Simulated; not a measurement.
Run report: SnO, geometry relaxation (part 1 of 2)

- system: SnO (slab, 4 atoms in the cell)
- method: DFT PBE+D3(BJ), scalar-relativistic, plane waves, PAW, no spin polarisation

The structure derives from an entry of the Crystallography Open Database. It belongs to a series of runs on one base structure; here: sheet relaxed with its cell in the plane. Figures and captions count atoms from 1; the log counts them from 0 in places.

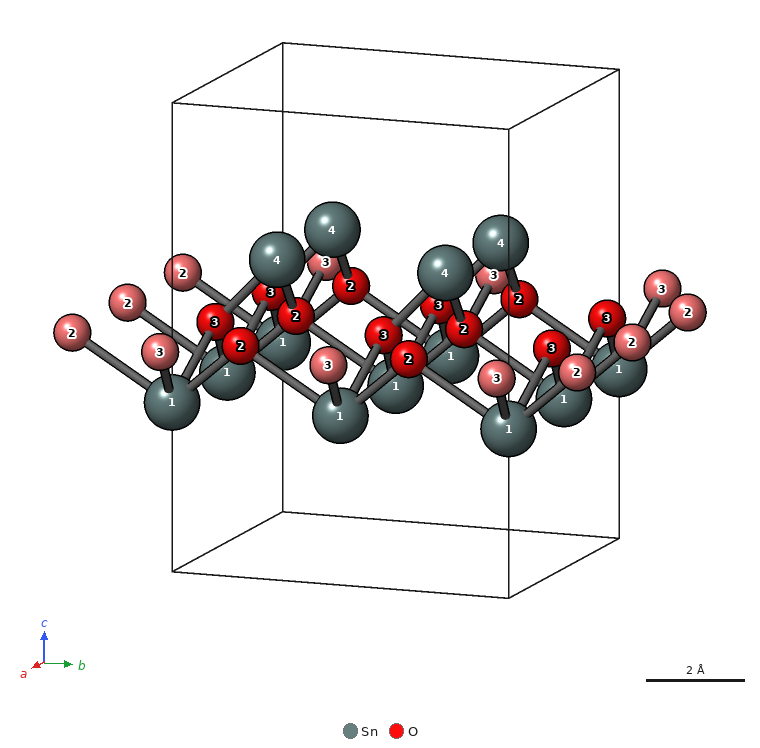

Fig. 1: The structure as given in the input (ball-and-stick view of the 2 × 2 repeat of the cell, with the vacuum cut short, seen slightly off an axis; neighbours outside the cell are drawn fainter; atoms are numbered from 1 in the order of the input). An atom can appear more than once, as a periodic image.

### Input
```yaml
crystal:
  lattice:
    - [3.79863133, 0.0, 0.0]
    - [0.50797243, 3.76451378, 0.0]
    - [0.0, 0.0, 22.7355202053]
  atoms:
    - { symbol: Sn, position: [0.0, 0.0, 0.4398403867] }
    - { symbol: O, position: [0.07, 0.43, 0.4985326957] }
    - { symbol: O, position: [0.43, 0.07, 0.4985326957] }
    - { symbol: Sn, position: [0.441, 0.441, 0.5601596133] }
basis:
  ecutwfc: 600.0
  fft_grid_basis: typed
kpoints:
  mp_grid: { grid: [9, 9, 1] }
hamiltonian:
  xc: pbe
  dispersion: d3bj
  pseudopotentials: { kind: paw }
scf:
  occupations: { method: gaussian, width: 0.05 }
output:
  forces: true
  eigenvalues: true
  stress: true
efield:
  axis: 3
  dipole_correction: true
  ramp_width: 0.04
relax:
  adjacent_minimum: "off"
  f_tol: 0.02
  max_steps: 60
  cell: { fix: [c, alpha, beta], stress_tol: 0.05 }
```

Run on 4 threads of AMD EPYC (Zen 3), 32 GiB of memory available, shared host.

Launched with:
```bash
dft run input.yaml --threads 4 --pin off --max-ram 8847MiB --backend cpu --events-out ev --progress --plain --runs-dir out
```

### Output
```
Engine: dft, x86_64-unknown-linux-gnu
Pseudopotentials: kind: paw
Pseudopotential: Sn, paw, valence charge 14, recommended cutoff 420 eV (normal), Sn.paw
Pseudopotential: O, paw, valence charge 6, recommended cutoff 420 eV (normal), O.paw
Functional definition: PBE
  parameter kappa = 0.804
  parameter beta = 0.06672455060314922
  exchange = pbe_x(kappa = kappa, mu = beta*pi^2/3)
  correlation = pbe_c(beta = beta)
Crystal: 4 atoms, lattice volume = 325.118 Å³
Basis set: ecut = 600 eV, 10853 PW (Γ), exchange–correlation on 64×64×384 points (8 copies of the dense FFT grid, shifted against one another)
Bands: 24, of which v1, the nominal top of the filled ones, is band 20 counted from 1 (19 counted from 0)
Symmetry: 2 space group operations
Space group: Cm (ITA 8), of the structure as read, at distance tolerance 6.9e-5 Å
k-points: 25 of 81 (time reversal used)
Non-local potential: Sn, projectors of the file, l = 0: 2, l = 1: 2, l = 2: 2, l = 3: 2
Non-local potential: O, projectors of the file, l = 0: 2, l = 1: 2, l = 2: 1
PAW form: soft (Blöchl's): semilocal exchange-correlation on the pseudo side does not see the compensation charge
PAW one-centre angular grid: Sn, 590 points (default); XC on 64 Gauss nodes
PAW one-centre angular grid: O, 110 points (default); XC on 64 Gauss nodes
Initial density: superposition of atomic densities (neutral atoms: chi_scale 0, normalization atom), corrected by the library's trained network
Initial wavefunctions: pseudopotential atomic-orbital guess
Functional: x = pbe(κ = 0.804, μ = 0.2195149727645171), c = pbe(β = 0.06672455060314922)
SCF iter   1: F=—  HF=-13180.022427 eV  |F-HF|=—  |Δ(HF+E_count)|=         —  Δρ=6.88e-3  dr2=1.22e-1  ethr=1.77e-3  p=-0.010 e·Å  D=-5.38e-3 V/Å  ΔV_dip=0.12 eV  dr2_dipole=7.64e-4  V_vac-E_F(+/−)=3.10/2.98 eV  ⟨swp⟩=6.9  Hψ=3003  notcnv=0
efield: sawtooth ramp at fractional position 0.9800 (placed from the atoms, in the widest stretch of the axis that holds none; the zero of the levels goes with the place), width 0.0400; the density the first Hamiltonian is built on has a dipole p = -0.010 e·Å; the dipole correction subtracts the counter field D = -5.38e-3 V/Å, which shifts the + side's vacuum level by +0.12 eV against the − side's; the planar-averaged density in the ramp window peaks in size at 1.4e-6 e/Å³
preconditioner: auto → Resta (q_TF=auto, 1.924 Å⁻¹)  ε∞=1.6  [insulator: Δε(μ)=0.358 eV  Ē_g=16.793 eV  σ=0.050 eV  W_gap=1.00  n_scr=40 (ndim 8)  ℏωp=13.0 eV  f_vac=0.705  D(μ)=0.00/eV (n_scr^D=0)  ε∞_Penn≈1.6  vacuum switching on, ρ_ref=2.0e-2 e/Å³]
SCF iter   2: F=—  HF=-13180.048557 eV  |F-HF|=—  |Δ(HF+E_count)|=   2.61e-2  Δρ=1.02e-2  dr2=5.01e-1  ethr=3.04e-4  p=0.007 e·Å  D=4.17e-3 V/Å  ΔV_dip=-0.09 eV  dr2_dipole=4.37e-3  V_vac-E_F(+/−)=2.61/2.71 eV  ⟨swp⟩=3.2  Hψ=1236  notcnv=0  recentre
preconditioner: auto → LDOS  [metal: Δε(μ)=0.026 eV  Ē_g=16.736 eV  σ=0.050 eV  W_gap=0.29  n_scr=40 (ndim 8)  ℏωp=13.0 eV  f_vac=0.705  D(μ)=3.48/eV (n_scr^D=10)  β→1.0]
SCF iter   3: F=—  HF=-13180.011719 eV  |F-HF|=—  |Δ(HF+E_count)|=   3.68e-2  Δρ=4.30e-3  dr2=5.11e-2  ethr=3.04e-4  p=-0.006 e·Å  D=-3.39e-3 V/Å  ΔV_dip=0.08 eV  dr2_dipole=2.22e-4  V_vac-E_F(+/−)=3.02/2.95 eV  ⟨swp⟩=3.1  Hψ=1010  notcnv=0
SCF iter   4: F=—  HF=-13180.005322 eV  |F-HF|=—  |Δ(HF+E_count)|=   6.40e-3  Δρ=3.95e-4  dr2=5.03e-4  ethr=1.28e-4  p=-0.001 e·Å  D=-8.24e-4 V/Å  ΔV_dip=0.02 eV  dr2_dipole=4.14e-7  V_vac-E_F(+/−)=2.91/2.89 eV  ⟨swp⟩=2.2  Hψ=858  notcnv=0
SCF iter   5: F=—  HF=-13180.005406 eV  |F-HF|=—  |Δ(HF+E_count)|=   8.44e-5  Δρ=1.93e-4  dr2=1.52e-4  ethr=1.26e-6  p=-0.001 e·Å  D=-7.11e-4 V/Å  ΔV_dip=0.02 eV  dr2_dipole=4.32e-6  V_vac-E_F(+/−)=2.92/2.90 eV  ⟨swp⟩=2.1  Hψ=1154  notcnv=0
SCF iter   6: F=—  HF=-13180.005433 eV  |F-HF|=—  |Δ(HF+E_count)|=   2.70e-5  Δρ=3.60e-5  dr2=4.56e-6  ethr=3.79e-7  p=-0.002 e·Å  D=-1.05e-3 V/Å  ΔV_dip=0.02 eV  dr2_dipole=5.59e-8  V_vac-E_F(+/−)=2.93/2.91 eV  ⟨swp⟩=2.1  Hψ=794  notcnv=0
SCF iter   7: F=—  HF=-13180.005506 eV  |F-HF|=—  |Δ(HF+E_count)|=   7.30e-5  Δρ=1.34e-5  dr2=9.84e-7  ethr=1.14e-8  p=-0.002 e·Å  D=-1.09e-3 V/Å  ΔV_dip=0.02 eV  dr2_dipole=2.58e-9  V_vac-E_F(+/−)=2.93/2.91 eV  ⟨swp⟩=2.0  Hψ=1101  notcnv=0
SCF iter   8: F=—  HF=-13180.005506 eV  |F-HF|=—  |Δ(HF+E_count)|=   4.64e-7  Δρ=5.98e-6  dr2=1.88e-7  ethr=2.46e-9  p=-0.002 e·Å  D=-1.10e-3 V/Å  ΔV_dip=0.02 eV  dr2_dipole=1.72e-9  V_vac-E_F(+/−)=2.93/2.91 eV  ⟨swp⟩=3.0  Hψ=1123  notcnv=0
SCF iter   9: F=-13180.005507 eV  HF=-13180.005507 eV  |F-HF|=3.08e-9  |Δ(HF+E_count)|=   6.07e-8  Δρ=1.04e-6  dr2=4.56e-9  ethr=2.50e-10  p=-0.002 e·Å  D=-1.09e-3 V/Å  ΔV_dip=0.02 eV  dr2_dipole=3.18e-12  V_vac-E_F(+/−)=2.93/2.91 eV  ⟨swp⟩=7.9  Hψ=2709  notcnv=0
SCF 1 converged in 9 iterations: F = -13180.005507 eV  dr2 = 4.56e-9
  greatest PAW one-centre occupation: 0.993 electrons in one spin orbital (limit 2), on the Sn atom at site 0 (counted from 0), in its partial waves of l = 2
relax step   1: F+E_penalty+E_count = -13180.00550653 eV  Δ(F+E_penalty+E_count) = +0.000e0 eV  max|allowed force component| = 7.349e0 eV/Å  Δτ_max = 0.0000 Å  P = +2.388 GPa  Ω = 325.118 Å³  fix = [c, alpha, beta]  reactions: c -0.448 GPa; alpha -1.317, beta -1.317 GPa/rad  (9 SCF iters, dr2 threshold 1.00e-7 eV, accepted)
Crystal: 4 atoms, lattice volume = 326.645 Å³
Basis set: ecut = 600 eV, 10923 PW (Γ), exchange–correlation on 64×64×384 points (8 copies of the dense FFT grid, shifted against one another)
Initial density: handed on by an earlier stage of this run
Initial wavefunctions: those handed on with the density
iter 1 solved again at ethr=1.00e-3 eV; its pass at ethr=3.10e-3 eV (dr2=4.00e-1 eV) is discarded
SCF iter   1: F=—  HF=-13183.041472 eV  |F-HF|=—  |Δ(HF+E_count)|=         —  Δρ=1.14e-2  dr2=4.01e-1  ethr=1.00e-3  p=-0.002 e·Å  D=-1.09e-3 V/Å  ΔV_dip=0.02 eV  dr2_dipole=1.78e-2  V_vac-E_F(+/−)=3.71/3.69 eV  ⟨swp⟩=1.0  Hψ=4312  notcnv=0
efield: sawtooth ramp at fractional position 0.9800 (handed on by an earlier solve), width 0.0400; the density the first Hamiltonian is built on has a dipole p = -0.002 e·Å; the dipole correction subtracts the counter field D = -1.09e-3 V/Å, which shifts the + side's vacuum level by +0.02 eV against the − side's; the planar-averaged density in the ramp window peaks in size at 6.8e-7 e/Å³
preconditioner: auto → Resta (q_TF=auto, 1.923 Å⁻¹)  ε∞=1.6  [insulator: Δε(μ)=2.507 eV  Ē_g=17.331 eV  σ=0.050 eV  W_gap=1.00  n_scr=40 (ndim 8)  ℏωp=13.0 eV  f_vac=0.719  D(μ)=0.00/eV (n_scr^D=0)  ε∞_Penn≈1.6  vacuum switching on, ρ_ref=2.2e-2 e/Å³]
SCF iter   2: F=—  HF=-13182.936889 eV  |F-HF|=—  |Δ(HF+E_count)|=   1.05e-1  Δρ=4.84e-3  dr2=1.01e-1  ethr=1.00e-3  p=0.084 e·Å  D=4.65e-2 V/Å  ΔV_dip=-1.06 eV  dr2_dipole=1.31e-2  V_vac-E_F(+/−)=3.30/4.36 eV  ⟨swp⟩=3.3  Hψ=1225  notcnv=0
SCF iter   3: F=—  HF=-13182.925307 eV  |F-HF|=—  |Δ(HF+E_count)|=   1.16e-2  Δρ=3.17e-3  dr2=4.00e-2  ethr=2.51e-4  p=0.017 e·Å  D=9.37e-3 V/Å  ΔV_dip=-0.21 eV  dr2_dipole=4.88e-3  V_vac-E_F(+/−)=3.85/4.07 eV  ⟨swp⟩=3.8  Hψ=1446  notcnv=0
SCF iter   4: F=—  HF=-13182.918644 eV  |F-HF|=—  |Δ(HF+E_count)|=   6.66e-3  Δρ=1.10e-3  dr2=1.62e-3  ethr=1.00e-4  p=0.041 e·Å  D=2.29e-2 V/Å  ΔV_dip=-0.52 eV  dr2_dipole=4.25e-7  V_vac-E_F(+/−)=3.64/4.16 eV  ⟨swp⟩=2.2  Hψ=892  notcnv=0
SCF iter   5: F=—  HF=-13182.919228 eV  |F-HF|=—  |Δ(HF+E_count)|=   5.84e-4  Δρ=4.68e-4  dr2=9.73e-4  ethr=4.04e-6  p=0.045 e·Å  D=2.47e-2 V/Å  ΔV_dip=-0.56 eV  dr2_dipole=5.80e-5  V_vac-E_F(+/−)=3.65/4.21 eV  ⟨swp⟩=2.2  Hψ=926  notcnv=0
SCF iter   6: F=—  HF=-13182.919101 eV  |F-HF|=—  |Δ(HF+E_count)|=   1.26e-4  Δρ=1.17e-4  dr2=2.82e-5  ethr=2.43e-6  p=0.041 e·Å  D=2.30e-2 V/Å  ΔV_dip=-0.52 eV  dr2_dipole=3.19e-8  V_vac-E_F(+/−)=3.65/4.17 eV  ⟨swp⟩=2.0  Hψ=785  notcnv=0
SCF iter   7: F=—  HF=-13182.919206 eV  |F-HF|=—  |Δ(HF+E_count)|=   1.05e-4  Δρ=2.42e-5  dr2=1.63e-6  ethr=7.06e-8  p=0.041 e·Å  D=2.30e-2 V/Å  ΔV_dip=-0.52 eV  dr2_dipole=5.71e-8  V_vac-E_F(+/−)=3.65/4.17 eV  ⟨swp⟩=2.0  Hψ=1008  notcnv=0
SCF iter   8: F=-13182.919208 eV  HF=-13182.919208 eV  |F-HF|=3.75e-8  |Δ(HF+E_count)|=   1.41e-6  Δρ=5.54e-6  dr2=6.62e-8  ethr=1.00e-9  p=0.042 e·Å  D=2.30e-2 V/Å  ΔV_dip=-0.52 eV  dr2_dipole=1.68e-9  V_vac-E_F(+/−)=3.65/4.17 eV  ⟨swp⟩=9.3  Hψ=3130  notcnv=0
the search or the solves at the SCF's close seem to have found levels that the self-consistency loop had missed (the run counts 1). By its estimate they hold under 1e-12 electrons; where the run keeps them, the occupations were computed again with them
SCF 2 converged in 8 iterations: F = -13182.919208 eV  dr2 = 6.62e-8
relax step   2: F+E_penalty+E_count = -13182.91920792 eV  Δ(F+E_penalty+E_count) = -2.914e0 eV  max|allowed force component| = 2.757e0 eV/Å  Δτ_max = 0.1917 Å  P = +0.830 GPa  Ω = 326.645 Å³  energy of the carried Pulay correction = -3.164e-5 eV  fix = [c, alpha, beta]  reactions: c -0.056 GPa; alpha -0.608, beta -0.608 GPa/rad  (8 SCF iters, dr2 threshold 4.00e-7 eV, accepted)
Crystal: 4 atoms, lattice volume = 321.929 Å³
Basis set: ecut = 600 eV, 10835 PW (Γ), exchange–correlation on 64×64×384 points (8 copies of the dense FFT grid, shifted against one another)
iter 1 solved again at ethr=9.57e-4 eV; its pass at ethr=3.10e-3 eV (dr2=3.83e-1 eV) is discarded
SCF iter   1: F=—  HF=-13183.739666 eV  |F-HF|=—  |Δ(HF+E_count)|=         —  Δρ=8.44e-3  dr2=3.82e-1  ethr=9.57e-4  p=0.041 e·Å  D=2.30e-2 V/Å  ΔV_dip=-0.52 eV  dr2_dipole=4.07e-2  V_vac-E_F(+/−)=3.53/4.05 eV  ⟨swp⟩=1.0  Hψ=4465  notcnv=0
efield: sawtooth ramp at fractional position 0.9800 (handed on by an earlier solve), width 0.0400; the density the first Hamiltonian is built on has a dipole p = 0.041 e·Å; the dipole correction subtracts the counter field D = 2.30e-2 V/Å, which shifts the + side's vacuum level by -0.52 eV against the − side's; the planar-averaged density in the ramp window peaks in size at 5.9e-7 e/Å³
preconditioner: auto → Resta (q_TF=auto, 1.927 Å⁻¹)  ε∞=1.5  [insulator: Δε(μ)=2.949 eV  Ē_g=17.784 eV  σ=0.050 eV  W_gap=1.00  n_scr=40 (ndim 8)  ℏωp=13.1 eV  f_vac=0.724  D(μ)=0.00/eV (n_scr^D=0)  ε∞_Penn≈1.5  vacuum switching on, ρ_ref=2.3e-2 e/Å³]
SCF iter   2: F=—  HF=-13183.649335 eV  |F-HF|=—  |Δ(HF+E_count)|=   9.03e-2  Δρ=4.42e-3  dr2=9.74e-2  ethr=9.56e-4  p=-0.090 e·Å  D=-5.03e-2 V/Å  ΔV_dip=1.14 eV  dr2_dipole=1.90e-2  V_vac-E_F(+/−)=4.59/3.44 eV  ⟨swp⟩=4.0  Hψ=1499  notcnv=0
SCF iter   3: F=—  HF=-13183.627855 eV  |F-HF|=—  |Δ(HF+E_count)|=   2.15e-2  Δρ=2.33e-3  dr2=1.32e-2  ethr=2.44e-4  p=-0.020 e·Å  D=-1.13e-2 V/Å  ΔV_dip=0.26 eV  dr2_dipole=1.09e-3  V_vac-E_F(+/−)=4.10/3.84 eV  ⟨swp⟩=4.6  Hψ=1587  notcnv=0
SCF iter   4: F=—  HF=-13183.625974 eV  |F-HF|=—  |Δ(HF+E_count)|=   1.88e-3  Δρ=8.84e-4  dr2=1.65e-3  ethr=3.30e-5  p=-0.031 e·Å  D=-1.76e-2 V/Å  ΔV_dip=0.40 eV  dr2_dipole=8.69e-6  V_vac-E_F(+/−)=4.17/3.77 eV  ⟨swp⟩=2.5  Hψ=972  notcnv=0
SCF iter   5: F=—  HF=-13183.625979 eV  |F-HF|=—  |Δ(HF+E_count)|=   4.57e-6  Δρ=3.92e-4  dr2=4.60e-4  ethr=4.11e-6  p=-0.032 e·Å  D=-1.79e-2 V/Å  ΔV_dip=0.41 eV  dr2_dipole=4.05e-6  V_vac-E_F(+/−)=4.19/3.78 eV  ⟨swp⟩=2.7  Hψ=1126  notcnv=0
SCF iter   6: F=—  HF=-13183.625927 eV  |F-HF|=—  |Δ(HF+E_count)|=   5.18e-5  Δρ=8.66e-5  dr2=1.34e-5  ethr=1.15e-6  p=-0.032 e·Å  D=-1.82e-2 V/Å  ΔV_dip=0.41 eV  dr2_dipole=2.44e-8  V_vac-E_F(+/−)=4.19/3.77 eV  ⟨swp⟩=2.0  Hψ=790  notcnv=0
SCF iter   7: F=—  HF=-13183.626034 eV  |F-HF|=—  |Δ(HF+E_count)|=   1.07e-4  Δρ=2.10e-5  dr2=9.71e-7  ethr=3.36e-8  p=-0.032 e·Å  D=-1.82e-2 V/Å  ΔV_dip=0.41 eV  dr2_dipole=6.73e-9  V_vac-E_F(+/−)=4.19/3.77 eV  ⟨swp⟩=2.5  Hψ=1037  notcnv=0
SCF iter   8: F=-13183.626035 eV  HF=-13183.626035 eV  |F-HF|=7.74e-9  |Δ(HF+E_count)|=   1.01e-6  Δρ=3.36e-6  dr2=2.63e-8  ethr=1.00e-9  p=-0.032 e·Å  D=-1.82e-2 V/Å  ΔV_dip=0.41 eV  dr2_dipole=2.53e-10  V_vac-E_F(+/−)=4.19/3.77 eV  ⟨swp⟩=9.7  Hψ=3262  notcnv=0
SCF 3 converged in 8 iterations: F = -13183.626035 eV  dr2 = 2.63e-8
  greatest PAW one-centre occupation: 0.994 electrons in one spin orbital (limit 2), on the Sn atom at site 3 (counted from 0), in its partial waves of l = 2
relax step   3: F+E_penalty+E_count = -13183.62603515 eV  Δ(F+E_penalty+E_count) = -7.068e-1 eV  max|allowed force component| = 1.669e0 eV/Å  Δτ_max = 0.1959 Å  P = +1.278 GPa  Ω = 321.929 Å³  energy of the carried Pulay correction = +6.691e-5 eV  fix = [c, alpha, beta]  reactions: c +1.197 GPa; alpha -0.063, beta -0.063 GPa/rad  (8 SCF iters, dr2 threshold 4.00e-7 eV, accepted)
Crystal: 4 atoms, lattice volume = 334.180 Å³
Basis set: ecut = 600 eV, 11179 PW (Γ), exchange–correlation on 64×64×384 points (8 copies of the dense FFT grid, shifted against one another)
iter 1 solved again at ethr=2.18e-4 eV; its pass at ethr=3.10e-3 eV (dr2=8.74e-2 eV) is discarded
SCF iter   1: F=—  HF=-13183.851858 eV  |F-HF|=—  |Δ(HF+E_count)|=         —  Δρ=4.58e-3  dr2=8.80e-2  ethr=2.18e-4  p=-0.034 e·Å  D=-1.82e-2 V/Å  ΔV_dip=0.41 eV  dr2_dipole=6.21e-3  V_vac-E_F(+/−)=4.14/3.73 eV  ⟨swp⟩=1.5  Hψ=4570  notcnv=0
efield: sawtooth ramp at fractional position 0.9800 (handed on by an earlier solve), width 0.0400; the density the first Hamiltonian is built on has a dipole p = -0.034 e·Å; the dipole correction subtracts the counter field D = -1.82e-2 V/Å, which shifts the + side's vacuum level by +0.41 eV against the − side's; the planar-averaged density in the ramp window peaks in size at 6.7e-7 e/Å³
preconditioner: auto → Resta (q_TF=auto, 1.915 Å⁻¹)  ε∞=1.5  [insulator: Δε(μ)=2.943 eV  Ē_g=17.580 eV  σ=0.050 eV  W_gap=1.00  n_scr=40 (ndim 8)  ℏωp=12.8 eV  f_vac=0.723  D(μ)=0.00/eV (n_scr^D=0)  ε∞_Penn≈1.5  vacuum switching on, ρ_ref=2.2e-2 e/Å³]
SCF iter   2: F=—  HF=-13183.830673 eV  |F-HF|=—  |Δ(HF+E_count)|=   2.12e-2  Δρ=2.14e-3  dr2=2.36e-2  ethr=2.18e-4  p=0.019 e·Å  D=1.02e-2 V/Å  ΔV_dip=-0.23 eV  dr2_dipole=3.19e-3  V_vac-E_F(+/−)=3.78/4.01 eV  ⟨swp⟩=3.2  Hψ=1198  notcnv=0
SCF iter   3: F=—  HF=-13183.826221 eV  |F-HF|=—  |Δ(HF+E_count)|=   4.45e-3  Δρ=1.16e-3  dr2=5.06e-3  ethr=5.90e-5  p=-0.013 e·Å  D=-6.90e-3 V/Å  ΔV_dip=0.16 eV  dr2_dipole=4.41e-4  V_vac-E_F(+/−)=3.92/3.76 eV  ⟨swp⟩=3.4  Hψ=1163  notcnv=0
SCF iter   4: F=—  HF=-13183.825535 eV  |F-HF|=—  |Δ(HF+E_count)|=   6.86e-4  Δρ=4.51e-4  dr2=1.01e-3  ethr=1.26e-5  p=-0.008 e·Å  D=-4.49e-3 V/Å  ΔV_dip=0.10 eV  dr2_dipole=1.06e-4  V_vac-E_F(+/−)=3.91/3.81 eV  ⟨swp⟩=2.4  Hψ=842  notcnv=0
SCF iter   5: F=—  HF=-13183.825419 eV  |F-HF|=—  |Δ(HF+E_count)|=   1.17e-4  Δρ=2.38e-4  dr2=1.80e-4  ethr=2.52e-6  p=-0.004 e·Å  D=-2.16e-3 V/Å  ΔV_dip=0.05 eV  dr2_dipole=4.83e-7  V_vac-E_F(+/−)=3.87/3.82 eV  ⟨swp⟩=2.1  Hψ=815  notcnv=0
SCF iter   6: F=—  HF=-13183.825447 eV  |F-HF|=—  |Δ(HF+E_count)|=   2.83e-5  Δρ=5.01e-5  dr2=5.14e-6  ethr=4.50e-7  p=-0.004 e·Å  D=-2.37e-3 V/Å  ΔV_dip=0.05 eV  dr2_dipole=4.13e-8  V_vac-E_F(+/−)=3.88/3.82 eV  ⟨swp⟩=2.0  Hψ=814  notcnv=0
SCF iter   7: F=—  HF=-13183.825451 eV  |F-HF|=—  |Δ(HF+E_count)|=   4.48e-6  Δρ=1.33e-5  dr2=4.21e-7  ethr=1.29e-8  p=-0.004 e·Å  D=-2.33e-3 V/Å  ΔV_dip=0.05 eV  dr2_dipole=7.66e-11  V_vac-E_F(+/−)=3.88/3.82 eV  ⟨swp⟩=2.0  Hψ=877  notcnv=0
SCF iter   8: F=-13183.825452 eV  HF=-13183.825452 eV  |F-HF|=6.99e-9  |Δ(HF+E_count)|=   4.12e-7  Δρ=2.49e-6  dr2=1.40e-8  ethr=1.00e-9  p=-0.004 e·Å  D=-2.33e-3 V/Å  ΔV_dip=0.05 eV  dr2_dipole=1.15e-12  V_vac-E_F(+/−)=3.88/3.82 eV  ⟨swp⟩=9.3  Hψ=3003  notcnv=0
SCF 4 converged in 8 iterations: F = -13183.825452 eV  dr2 = 1.40e-8
  greatest PAW one-centre occupation: 0.993 electrons in one spin orbital (limit 2), on the Sn atom at site 3 (counted from 0), in its partial waves of l = 2
```
